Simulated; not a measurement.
**The self-interstitial S_i (4-fold void) in ZnS (F-43m) at charge +1**

How does the lattice of ZnS (F-43m) respond to S_i (4-fold void) at charge +1, and which states lie at the filling edge? The model is a cell of 54 host atoms with 1 S put in.

Calculated with an electronic-structure code; plane-wave PAW DFT, r2SCAN; relaxation and single points of a defect supercell at fixed charge in a uniform background.

## Step 1: The structure

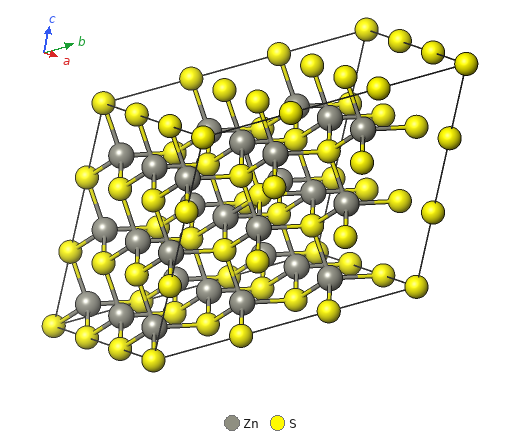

The cell as given, slightly off an axis (zinc grey, sulfur yellow). Bonds to atoms that aren't drawn are left out. Some periodic images of atoms are drawn too.

The cell holds 55 atoms: 27 Zn and 28 S. Its edges and angles: a = 11.435 Å, b = 11.435 Å, c = 11.435 Å, α = 60.0°, β = 60.0°, γ = 60.0°. It derives from ZnS (space group F-43m). Nearest the centre at fractional (0.083, 0.750, 0.750): S55 at 0.00 Å, Zn17 at 2.33 Å, Zn13 at 2.33 Å, Zn5 at 2.33 Å, Zn35 at 2.33 Å, S52 at 2.70 Å, S48 at 2.70 Å, S54 at 2.70 Å. The cell carries charge +1.

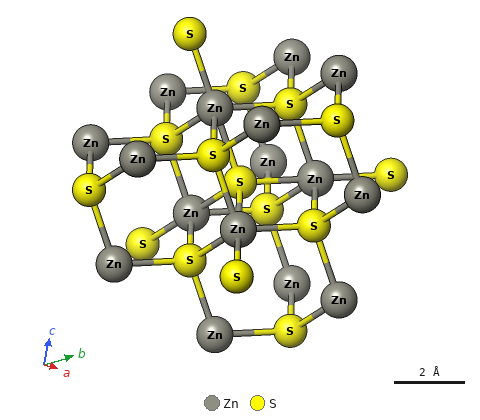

The atoms within 5 Å of the centre.

The host's dielectric constants go in as inputs: 6.09 for the electrons alone, 9.21 with the ions, computed on the host (DFPT, PBEsol, on the r2SCAN cell), and a cell off the functional's own equilibrium shifts the ionic part.

The cell's shortest repeat is 11.4 Å.

The total moment is held at 1 μB.

## Step 2: Relaxation, r2SCAN

Random displacements of about 0.05 Å break the site symmetry at the start, so that the relaxation can reach a distorted minimum if there is one. Forces are taken at one point at (¼, ¼, ¼). The cell holds 1 electron fewer than the neutral one, with a uniform background that keeps it neutral on the whole. The electron count is odd, so at least one spin is unpaired; this run locks the moment at 1 μB.

The input, qp1_M1.relax/input.yaml:

```yaml
crystal:
  lattice:
    - [0.0, 8.08548368, 8.08548368]
    - [8.08548368, 0.0, 8.08548368]
    - [8.08548368, 8.08548368, 0.0]
  atoms:
    - { symbol: Zn, position: [0.0, 0.0, 0.0] }
    - { symbol: S, position: [0.25, 0.25, 0.25] }
    - { symbol: Zn, position: [0.0, 0.0, 0.33333333] }
    - { symbol: S, position: [0.25, 0.25, 0.58333333] }
    - { symbol: Zn, position: [0.0, 0.0, 0.66666667] }
    - { symbol: S, position: [0.25, 0.25, 0.91666667] }
    - { symbol: Zn, position: [0.0, 0.33333333, 0.0] }
    - { symbol: S, position: [0.25, 0.58333333, 0.25] }
    - { symbol: Zn, position: [0.0, 0.33333333, 0.33333333] }
    - { symbol: S, position: [0.25, 0.58333333, 0.58333333] }
    - { symbol: Zn, position: [0.0, 0.33333333, 0.66666667] }
    - { symbol: S, position: [0.25, 0.58333333, 0.91666667] }
    - { symbol: Zn, position: [0.0, 0.66666667, 0.0] }
    - { symbol: S, position: [0.25, 0.91666667, 0.25] }
    - { symbol: Zn, position: [0.0, 0.66666667, 0.33333333] }
    - { symbol: S, position: [0.25, 0.91666667, 0.58333333] }
    - { symbol: Zn, position: [0.0, 0.66666667, 0.66666667] }
    - { symbol: S, position: [0.25, 0.91666667, 0.91666667] }
    - { symbol: Zn, position: [0.33333333, 0.0, 0.0] }
    - { symbol: S, position: [0.58333333, 0.25, 0.25] }
    - { symbol: Zn, position: [0.33333333, 0.0, 0.33333333] }
    - { symbol: S, position: [0.58333333, 0.25, 0.58333333] }
    - { symbol: Zn, position: [0.33333333, 0.0, 0.66666667] }
    - { symbol: S, position: [0.58333333, 0.25, 0.91666667] }
    - { symbol: Zn, position: [0.33333333, 0.33333333, 0.0] }
    - { symbol: S, position: [0.58333333, 0.58333333, 0.25] }
    - { symbol: Zn, position: [0.33333333, 0.33333333, 0.33333333] }
    - { symbol: S, position: [0.58333333, 0.58333333, 0.58333333] }
    - { symbol: Zn, position: [0.33333333, 0.33333333, 0.66666667] }
    - { symbol: S, position: [0.58333333, 0.58333333, 0.91666667] }
    - { symbol: Zn, position: [0.33333333, 0.66666667, 0.0] }
    - { symbol: S, position: [0.58333333, 0.91666667, 0.25] }
    - { symbol: Zn, position: [0.33333333, 0.66666667, 0.33333333] }
    - { symbol: S, position: [0.58333333, 0.91666667, 0.58333333] }
    - { symbol: Zn, position: [0.33333333, 0.66666667, 0.66666667] }
    - { symbol: S, position: [0.58333333, 0.91666667, 0.91666667] }
    - { symbol: Zn, position: [0.66666667, 0.0, 0.0] }
    - { symbol: S, position: [0.91666667, 0.25, 0.25] }
    - { symbol: Zn, position: [0.66666667, 0.0, 0.33333333] }
    - { symbol: S, position: [0.91666667, 0.25, 0.58333333] }
    - { symbol: Zn, position: [0.66666667, 0.0, 0.66666667] }
    - { symbol: S, position: [0.91666667, 0.25, 0.91666667] }
    - { symbol: Zn, position: [0.66666667, 0.33333333, 0.0] }
    - { symbol: S, position: [0.91666667, 0.58333333, 0.25] }
    - { symbol: Zn, position: [0.66666667, 0.33333333, 0.33333333] }
    - { symbol: S, position: [0.91666667, 0.58333333, 0.58333333] }
    - { symbol: Zn, position: [0.66666667, 0.33333333, 0.66666667] }
    - { symbol: S, position: [0.91666667, 0.58333333, 0.91666667] }
    - { symbol: Zn, position: [0.66666667, 0.66666667, 0.0] }
    - { symbol: S, position: [0.91666667, 0.91666667, 0.25] }
    - { symbol: Zn, position: [0.66666667, 0.66666667, 0.33333333] }
    - { symbol: S, position: [0.91666667, 0.91666667, 0.58333333] }
    - { symbol: Zn, position: [0.66666667, 0.66666667, 0.66666667] }
    - { symbol: S, position: [0.91666667, 0.91666667, 0.91666667] }
    - { symbol: S, position: [0.083333, 0.75, 0.75] }
  host:
    repeats: [3, 3, 3]
    atoms:
      - { symbol: Zn, position: [0.0, 0.0, 0.0] }
      - { symbol: S, position: [0.75, 0.75, 0.75] }
total_charge: 1
basis:
  ecutwfc: 500
  xc_grid: 2
hamiltonian:
  xc: r2scan
  pseudopotentials: { kind: paw, paw: { folder: soft_1 } }
kpoints:
  mp_grid: { grid: [1, 1, 1], shift: [0.25, 0.25, 0.25] }
magnetization:
  spin_polarized: true
  initial_magnetization: 1
  spin_locking: { lock_magnetization: hard }
scf:
  occupations: { method: fixed }
  max_iter: 60
output:
  forces: true
  charged_corrections:
    epsilon: 6.09
    static_epsilon: 9.21
    defect_position: [0.083333, 0.75, 0.75]
relax:
  f_tol: 0.02
  max_steps: 80
  random_displacement: { amplitude: 0.05, seed: 9229 }
checkpoint:
  write: "../qp1_M1.relax.run"
  compress: false
  write_wavefunctions: true
  write_every: 100000
```

Started as:

```sh
> dft run input.yaml --threads 8 --pin off --max-ram 15073MiB --backend cpu --events-out ev --progress --plain --runs-dir out
```

Numbers of over 12 decimals in the logs are rounded to 6 here.

Log:

```text
[... repeated set-up lines and file paths are left out, and long positions are rounded to six places ...]
Warning: This run holds its total moment fixed (magnetization.spin_locking.lock_magnetization: hard) and mixes its density by anderson or broyden (scf.mixing.algorithm, typed or taken by auto). [...]
Engine: dft, aarch64-unknown-linux-gnu
Pseudopotentials: kind: paw
Pseudopotential: Zn, paw, valence charge 12, recommended cutoff 500 eV (meta_gga), soft_1/Zn.paw
Pseudopotential: S, paw, valence charge 6, recommended cutoff 500 eV (meta_gga), soft_1/S.paw
Functional definition: r2SCAN
  parameter k0 = 0.174
  parameter k1 = 0.065
  parameter a1 = 4.9479
  exchange = r2scan_x(k0 = k0, k1 = k1, a1 = a1)
  correlation = r2scan_c
Crystal: 55 atoms, lattice volume = 1057.178 Å³
Basis set: ecut = 500 eV, 26813 PW (Γ), exchange–correlation on 180×180×180 points (8 copies of the dense FFT grid, shifted against one another)
Bands: 301, of which v1, the nominal top of the filled ones, is band 246 counted from 1 (245 counted from 0)
Symmetry: 1 space group operations
k-points: 1
Non-local potential: Zn, projectors of the file, l = 0: 2, l = 1: 2, l = 2: 3, l = 3: 1
Non-local potential: S, projectors of the file, l = 0: 2, l = 1: 2, l = 2: 1
PAW form: soft (Blöchl's): semilocal exchange-correlation on the pseudo side does not see the compensation charge
PAW frozen core: Zn, regenerated for the run's functional (the file was generated under x = pbe(κ = 0.804, μ = 0.219515), c = pbe(β = 0.066725))
PAW frozen core: S, regenerated for the run's functional (the file was generated under x = pbe(κ = 0.804, μ = 0.219515), c = pbe(β = 0.066725))
PAW one-centre angular grid: Zn, 590 points (default); XC on 160 Gauss nodes
PAW one-centre angular grid: S, 302 points (default); XC on 160 Gauss nodes
Initial density: superposition of atomic densities (chi_scale 0.1, normalization cell, long waves kept (reshape's long-wave potential 0.14 eV rms))
Starting moments: Σ|m| = 1 μB on 55 of 55 sites
Initial wavefunctions: pseudopotential atomic-orbital guess
Functional: x = r2scan, c = r2scan; τ floored in thin density (d = 2e-4 eV/Å³)
SCF iter   1: F=—  HF=-115210.111404 eV  |F-HF|=—  |Δ(HF+E_count)|=         —  Δρ=3.25e-2 (↑3.03e-2 ↓3.25e-2)  dr2=2.59e1  dr2_τ=1.09e-1  dr2_m=9.14e-2  M=1.000 μB ∫|m|=1.033 μB  β_m=1.20  ethr=3.10e-3  ⟨swp⟩=5.0  Hψ=2196  notcnv=0  defer=106
preconditioner: auto → Resta (q_TF=auto, 2.401 Å⁻¹)  ε∞=5.4  [insulator: Δε(μ)=0.133 eV  Ē_g=12.106 eV  n_scr=258 (ndim 8)  ℏωp=25.3 eV  f_vac=0.000  ε∞_Penn≈5.4]
spin=Collinear: Resta preconditioning applied to the charge; magnetization (m = ρ↑ − ρ↓) channel mixes plain (no charge-response kernel on spin).
SCF iter   2: F=—  HF=-115206.772385 eV  |F-HF|=—  |Δ(HF+E_count)|=    3.34e0  Δρ=1.73e-2 (↑1.73e-2 ↓1.69e-2)  dr2=9.03e0  dr2_τ=1.60e-2  dr2_m=1.87e-3  M=1.000 μB ∫|m|=1.157 μB  β_m=1.20  ethr=3.10e-3  ⟨swp⟩=3.0  Hψ=1094  notcnv=0  defer=107  κ⁻¹=1.0e0(r=1)
SCF iter   3: F=—  HF=-115206.130264 eV  |F-HF|=—  |Δ(HF+E_count)|=   6.42e-1  Δρ=6.29e-3 (↑6.06e-3 ↓6.29e-3)  dr2=1.47e0  dr2_τ=4.24e-3  dr2_m=9.35e-3  M=1.000 μB ∫|m|=1.423 μB  β_m=1.20  ethr=1.84e-3  ⟨swp⟩=4.0  Hψ=1075  notcnv=0  defer=107  κ⁻¹=2.8e-2(r=2)
SCF iter   4: F=—  HF=-115206.170233 eV  |F-HF|=—  |Δ(HF+E_count)|=   4.00e-2  Δρ=3.54e-3 (↑3.06e-3 ↓3.54e-3)  dr2=3.89e-1  dr2_τ=1.57e-3  dr2_m=1.89e-2  M=1.000 μB ∫|m|=2.159 μB  β_m=1.20  ethr=3.00e-4  ⟨swp⟩=3.0  Hψ=1154  notcnv=0  defer=107  κ⁻¹=1.1e-2(r=3)
SCF iter   5: F=—  HF=-115206.273412 eV  |F-HF|=—  |Δ(HF+E_count)|=   1.03e-1  Δρ=2.31e-3 (↑2.31e-3 ↓2.25e-3)  dr2=1.86e-1  dr2_τ=5.13e-4  dr2_m=1.21e-3  M=1.000 μB ∫|m|=2.470 μB  β_m=1.20  ethr=7.91e-5  ⟨swp⟩=4.0  Hψ=1000  notcnv=0  defer=107  κ⁻¹=6.3e-3(r=4)
SCF iter   6: F=—  HF=-115206.279938 eV  |F-HF|=—  |Δ(HF+E_count)|=   6.53e-3  Δρ=1.28e-3 (↑1.26e-3 ↓1.28e-3)  dr2=5.22e-2  dr2_τ=2.16e-4  dr2_m=1.36e-3  M=1.000 μB ∫|m|=2.484 μB  β_m=1.20  ethr=3.79e-5  ⟨swp⟩=3.0  Hψ=1154  notcnv=0  defer=107  κ⁻¹=2.7e-3(r=5)
SCF iter   7: F=—  HF=-115206.284302 eV  |F-HF|=—  |Δ(HF+E_count)|=   4.36e-3  Δρ=5.73e-4 (↑5.62e-4 ↓5.73e-4)  dr2=8.88e-3  dr2_τ=4.28e-5  dr2_m=3.58e-4  M=1.000 μB ∫|m|=2.420 μB  β_m=1.20  ethr=1.06e-5  ⟨swp⟩=3.0  Hψ=998  notcnv=0  defer=107  κ⁻¹=3.5e-4(r=6)
SCF iter   8: F=—  HF=-115206.285070 eV  |F-HF|=—  |Δ(HF+E_count)|=   7.68e-4  Δρ=3.84e-4 (↑3.32e-4 ↓3.84e-4)  dr2=4.38e-3  dr2_τ=1.57e-5  dr2_m=5.87e-5  M=1.000 μB ∫|m|=2.391 μB  β_m=1.20  ethr=1.81e-6  ⟨swp⟩=3.0  Hψ=1098  notcnv=0  defer=107  κ⁻¹=6.0e-5(r=7)
SCF iter   9: F=—  HF=-115206.285486 eV  |F-HF|=—  |Δ(HF+E_count)|=   4.15e-4  Δρ=1.57e-4 (↑1.57e-4 ↓1.14e-4)  dr2=6.27e-4  dr2_τ=3.79e-6  dr2_m=2.92e-5  M=1.000 μB ∫|m|=2.378 μB  β_m=1.20  ethr=8.91e-7  ⟨swp⟩=3.0  Hψ=1487  notcnv=0  defer=107  κ⁻¹=1.5e-5(r=8)
SCF iter  10: F=—  HF=-115206.285777 eV  |F-HF|=—  |Δ(HF+E_count)|=   2.92e-4  Δρ=9.87e-5 (↑9.87e-5 ↓9.42e-5)  dr2=2.66e-4  dr2_τ=1.59e-6  dr2_m=2.04e-5  M=1.000 μB ∫|m|=2.382 μB  β_m=1.20  ethr=1.28e-7  ⟨swp⟩=2.0  Hψ=990  notcnv=0  defer=107  κ⁻¹=1.4e-5(r=8)
SCF iter  11: F=—  HF=-115206.285891 eV  |F-HF|=—  |Δ(HF+E_count)|=   1.13e-4  Δρ=5.86e-5 (↑5.86e-5 ↓5.36e-5)  dr2=1.03e-4  dr2_τ=4.05e-7  dr2_m=7.27e-6  M=1.000 μB ∫|m|=2.385 μB  β_m=1.20  ethr=5.42e-8  ⟨swp⟩=3.0  Hψ=1482  notcnv=0  defer=107  κ⁻¹=2.2e-5(r=8)
SCF iter  12: F=—  HF=-115206.285923 eV  |F-HF|=—  |Δ(HF+E_count)|=   3.29e-5  Δρ=3.60e-5 (↑3.60e-5 ↓3.03e-5)  dr2=4.32e-5  dr2_τ=9.79e-8  dr2_m=9.57e-7  M=1.000 μB ∫|m|=2.389 μB  β_m=1.20  ethr=2.11e-8  ⟨swp⟩=3.0  Hψ=1481  notcnv=0  defer=107  κ⁻¹=4.0e-5(r=8)
SCF iter  13: F=—  HF=-115206.285921 eV  |F-HF|=—  |Δ(HF+E_count)|=   2.80e-6  Δρ=1.69e-5 (↑1.63e-5 ↓1.69e-5)  dr2=1.11e-5  dr2_τ=4.17e-8  dr2_m=3.83e-7  M=1.000 μB ∫|m|=2.389 μB  β_m=1.20  ethr=8.79e-9  ⟨swp⟩=3.0  Hψ=1481  notcnv=0  defer=107  κ⁻¹=3.9e-5(r=8)
SCF iter  14: F=—  HF=-115206.285921 eV  |F-HF|=—  |Δ(HF+E_count)|=   5.62e-7  Δρ=7.71e-6 (↑7.35e-6 ↓7.71e-6)  dr2=1.73e-6  dr2_τ=1.09e-8  dr2_m=1.74e-7  M=1.000 μB ∫|m|=2.388 μB  β_m=1.20  ethr=2.04e-9  ⟨swp⟩=4.5  Hψ=2084  notcnv=0  κ⁻¹=2.6e-5(r=8)
SCF iter  15: F=-115206.285922 eV  HF=-115206.285922 eV  |F-HF|=3.99e-7  |Δ(HF+E_count)|=   6.84e-7  Δρ=5.57e-6 (↑5.57e-6 ↓4.98e-6)  dr2=7.71e-7  dr2_τ=3.91e-9  dr2_m=6.05e-8  M=1.000 μB ∫|m|=2.388 μB  ethr=3.53e-10  ⟨swp⟩=4.0  Hψ=1808  notcnv=0
SCF 1 converged in 15 iterations: F = -115206.285922 eV  dr2 = 7.71e-7
  greatest PAW one-centre occupation: 0.984 electrons in one spin orbital (limit 2), on the Zn atom at site 12 (counted from 0), in its partial waves of l = 2
[...]
SCF iter   6: F=—  HF=-115210.297183 eV  |F-HF|=—  |Δ(HF+E_count)|=   6.52e-6  Δρ=2.65e-5 (↑1.78e-5 ↓2.65e-5)  dr2=1.93e-5  dr2_τ=5.20e-8  dr2_m=4.97e-7  M=1.000 μB ∫|m|=1.168 μB  β_m=1.20  ethr=5.44e-9  ⟨swp⟩=2.5  Hψ=996  notcnv=0  defer=96  κ⁻¹=4.1e-4(r=5)
SCF iter   7: F=—  HF=-115210.297185 eV  |F-HF|=—  |Δ(HF+E_count)|=   1.73e-6  Δρ=1.17e-5 (↑1.17e-5 ↓1.07e-5)  dr2=4.79e-6  dr2_τ=2.01e-8  dr2_m=1.06e-7  M=1.000 μB ∫|m|=1.168 μB  β_m=1.20  ethr=3.94e-9  ⟨swp⟩=3.0  Hψ=1242  notcnv=0  defer=96  κ⁻¹=1.6e-4(r=6)
SCF iter   8: F=—  HF=-115210.297186 eV  |F-HF|=—  |Δ(HF+E_count)|=   1.05e-6  Δρ=4.79e-6 (↑4.68e-6 ↓4.79e-6)  dr2=8.77e-7  dr2_τ=4.65e-9  dr2_m=8.17e-8  M=1.000 μB ∫|m|=1.168 μB  β_m=1.20  ethr=9.76e-10  ⟨swp⟩=2.0  Hψ=997  notcnv=0  defer=96  κ⁻¹=7.2e-5(r=7)
SCF iter   9: F=—  HF=-115210.297186 eV  |F-HF|=—  |Δ(HF+E_count)|=   3.77e-7  Δρ=3.74e-6 (↑2.19e-6 ↓3.74e-6)  dr2=3.00e-7  dr2_τ=1.50e-9  dr2_m=2.59e-8  M=1.000 μB ∫|m|=1.168 μB  β_m=1.20  ethr=1.79e-10  ⟨swp⟩=3.0  Hψ=1351  notcnv=0  defer=96  κ⁻¹=1.5e-5(r=8)
SCF iter  10: F=—  HF=-115210.297186 eV  |F-HF|=—  |Δ(HF+E_count)|=   1.02e-7  Δρ=1.79e-6 (↑1.36e-6 ↓1.79e-6)  dr2=8.01e-8  dr2_τ=4.26e-10  dr2_m=4.16e-9  M=1.000 μB ∫|m|=1.168 μB  β_m=1.20  ethr=2.04e-11  ⟨swp⟩=3.0  Hψ=2396  notcnv=0  κ⁻¹=2.5e-5(r=8)
SCF iter  11: F=-115210.297186 eV  HF=-115210.297186 eV  |F-HF|=3.90e-9  |Δ(HF+E_count)|=   4.21e-8  Δρ=6.18e-7 (↑6.18e-7 ↓6.07e-7)  dr2=1.46e-8  dr2_τ=6.78e-11  dr2_m=3.19e-10  M=1.000 μB ∫|m|=1.168 μB  ethr=1.63e-11  ⟨swp⟩=4.0  Hψ=2052  notcnv=0
SCF 27 converged in 11 iterations: F = -115210.297186 eV  dr2 = 1.46e-8
relax step  27: F+E_penalty+E_count = -115210.29718649 eV  Δ(F+E_penalty+E_count) = -5.244e-4 eV  max|allowed force component| = 8.737e-3 eV/Å  Δτ_max = 0.0221 Å  (11 SCF iters, accepted)
NSCF: frozen V_eff on 1 k-points
the band table was solved once a step of the walk had ended and its energy, with any forces and stress, was formed, with the checks that follow a solve (2626 applications of the Hamiltonian). They found nothing against the state; [...]
iter 1 solved again at ethr=2.98e-12 eV; its pass at ethr=3.10e-3 eV (dr2=1.46e-8 eV) is discarded
SCF iter   1: F=—  HF=-115210.297186 eV  |F-HF|=—  |Δ(HF+E_count)|=         —  Δρ=6.18e-7 (↑6.18e-7 ↓6.07e-7)  dr2=1.46e-8  dr2_τ=6.77e-11  dr2_m=3.20e-10  M=1.000 μB ∫|m|=1.168 μB  β_m=1.20  ethr=2.98e-12  ⟨swp⟩=2.5  Hψ=2155  notcnv=0
SCF iter   2: F=-115210.297186 eV  HF=-115210.297186 eV  |F-HF|=3.99e-9  |Δ(HF+E_count)|=   1.40e-9  Δρ=4.61e-7 (↑4.61e-7 ↓4.58e-7)  dr2=9.41e-9  dr2_τ=3.07e-11  dr2_m=2.15e-11  M=1.000 μB ∫|m|=1.168 μB  ethr=2.97e-12  ⟨swp⟩=3.0  Hψ=1587  notcnv=0
SCF 28 converged in 2 iterations: F = -115210.297186 eV  dr2 = 9.41e-9
NSCF: frozen V_eff on 1 k-points
the band table was solved once a step of the walk had ended and its energy, with any forces and stress, was formed, with the checks that follow a solve (1820 applications of the Hamiltonian). They found nothing against the state; [...]
SCF converged after 2 iterations
Stability not checked: this state was not tested for a lower state beside it, because the mixer in use, unlike msr1, does not test its closes by its own steps (another_mixer; see scf.mixing.algorithm and scf.lower_state_search)
Magnetization: 1.0000 μB (246.0000 up, 245.0000 down)
Absolute magnetization: 1.1710 μB (∫|ρ↑−ρ↓|, with the PAW one-centre terms)
Spin contamination: 0.0055 ħ² per cell (⟨S²⟩ above its minimum at these occupations)
Per-site moments (μB) at R_I (Å): [(2.89526885554977e-5, 0.956919), (0.013671, 0.946849), (6.098332346378706e-6, 0.958097), [... 52 left out ...]
Free energy (F): -115210.297186 eV
Harris-Foulkes:  -115210.297186 eV  (|F-HF|=3.99e-9)
Internal energy: -115210.297186 eV  (E = F + TS)
E sigma→0 (E₀):  -115210.297186 eV
Fermi energy:    5.739849 (↑ 5.732012, ↓ 5.739849) eV
--- Per-component energies (eV) ---
  E_band       = 40.250050
  E_kinetic    = 6914.170383
  E_local      = -61238.901304  (includes V_loc(G=0)·N_el)
  E_nonlocal   = 23270.771503
  E_hartree    = 23421.558073
  E_xc         = -4237.370599
  E_vxc        = -3877.241166  (∫ρ·V_xc dr)
  E_paw        = -69015.356969  (= ΣΔE_a)
  E_vpaw       = -12059.513890  (= ΣTr[D̂ρ^β])
  E_aug_tail   = 0.001899  (compensation charges beyond the density's cutoff)
  E_vtau       = 187.847353  (kinetic-family band-sum trace: ∫τ·v_τ [+ j·A + Jᵃ·Aᵃ] dr)
  E_ewald      = -34317.166049
  E_core_change = -8.004123  (= ΣΔE_core)
  E_smearing   = -0.000000  (= −TS)
  E_closure    = 0.000000  (closes the sum)
  E_deformation_potential = 12.134596  (in the stress; not in F)
  Σ components = -115210.297186   (vs F -115210.297186, Δ=0.00e0)
--- Forces (eV/Å), atoms counted from 1 ---
  atom   1  Zn    -0.00021012    -0.00103919    -0.00063841
  atom   2  S      0.00054302    -0.00176673     0.00020888
  [... 2 atoms left out ...]
  atom   5  Zn     0.00073703     0.00028289    -0.00045287
  [... 4 atoms left out ...]
  atom  10  S     -0.00050951     0.00078651     0.00020959
  [... 2 atoms left out ...]
  atom  13  Zn     0.00612806     0.00057582    -0.00171282
  [... 2 atoms left out ...]
  atom  16  S     -0.00233561     0.00194553    -0.00037832
  atom  17  Zn     0.00013503     0.00114039    -0.00042435
  [... 17 atoms left out ...]
  atom  35  Zn     0.00120804    -0.00023000     0.00111590
  [... 12 atoms left out ...]
  atom  48  S     -0.00473686     0.00072382    -0.00064541
  [... 3 atoms left out ...]
  atom  52  S      0.00050955    -0.00249655     0.00038612
  [... 1 atom left out ...]
  atom  54  S     -0.00237676     0.00373787     0.00273601
  atom  55  S      0.00316419    -0.00097715    -0.00355006
  max |Σ_I F_I| component: 7.92e-4 eV/Å
--- Charged-cell corrections in eV (Makov–Payne, q = +1.000 e, ε = 9.210) ---
  F (periodic)     = -115210.297186  (uncorrected; the corrections below are reported, never added to it)
  E_corr1          = +0.221642  (monopole, q²α_M/2εL)
  F Makov-Payne    = -115210.075544  (F + E_corr1; no measured alignment; for a localised charge, not one spread in a band: unchecked)
  no potential alignment in this run, which stands beside a crystal: run the host's input off dft write-host-input, and read the two finished runs by dft place-levels (neither reads a slab, a wire or a sheet, whose cell leaves a vacuum)
--- Band table (eV) ---
  k-point 0 ↑: bands = ["-10.1838", "-7.8638", "-7.5147", "-7.4436", [... 293 left out ...] "12.9922", "13.0645", "13.0847", "13.1067"]
  k-point 0 ↓: bands = ["-9.8836", "-7.8515", "-7.4999", "-7.3910", [... 293 left out ...] "13.0069", "13.0769", "13.0954", "13.1153"]
--- Relaxed structure (27 steps of the walk, 23 accepted, 0 SCFs on fresh bases) ---
  F+E_penalty+E_count = -115210.29718649 eV   max|allowed force component| = 8.737e-3 eV/Å
  atoms:
    - { symbol: Zn, position: [-0.007052, 0.007942, -0.001853] }
    - { symbol: S, position: [0.248183, 0.241963, 0.258169] }
    [... 2 atoms left out ...]
    - { symbol: Zn, position: [-0.007023, 0.009115, 0.659497] }
    [... 4 atoms left out ...]
    - { symbol: S, position: [0.247144, 0.584286, 0.578870] }
    [... 2 atoms left out ...]
    - { symbol: Zn, position: [-0.036373, 0.692910, -0.000236] }
    [... 2 atoms left out ...]
    - { symbol: S, position: [0.244168, 0.926276, 0.576213] }
    - { symbol: Zn, position: [-0.003777, 0.673187, 0.660385] }
    [... 17 atoms left out ...]
    - { symbol: Zn, position: [0.346945, 0.677906, 0.626281] }
    [... 12 atoms left out ...]
    - { symbol: S, position: [0.915244, 0.588152, 0.910970] }
    [... 3 atoms left out ...]
    - { symbol: S, position: [0.913481, 0.921633, 0.578965] }
    [... 1 atom left out ...]
    - { symbol: S, position: [0.903991, 0.935740, 0.910368] }
    - { symbol: S, position: [0.219298, 0.682318, 0.857620] }
```

Wall time 23 min (8 threads of Arm Neoverse V2, shared host); peak memory 5.1 GiB; 2.5 h of CPU time.

[end of part 1 of 2]

[Logs are printed without paths, hosts, clocks, repeated set-up lines and the standing remarks that a program may print on its own settings, such as how far it seeks lower states.]

[Hosts, paths, dates, database ids (printed as entryN), source tags and the programs' standing remarks are cut or masked in the printed files.]

[A defect's name tells the site on which it was built; relaxed atoms can leave that site.]

[For some hosts the program warned that the k-mesh of the response run may be too coarse for force constants and the static dielectric constant; such warnings are not shown here.]
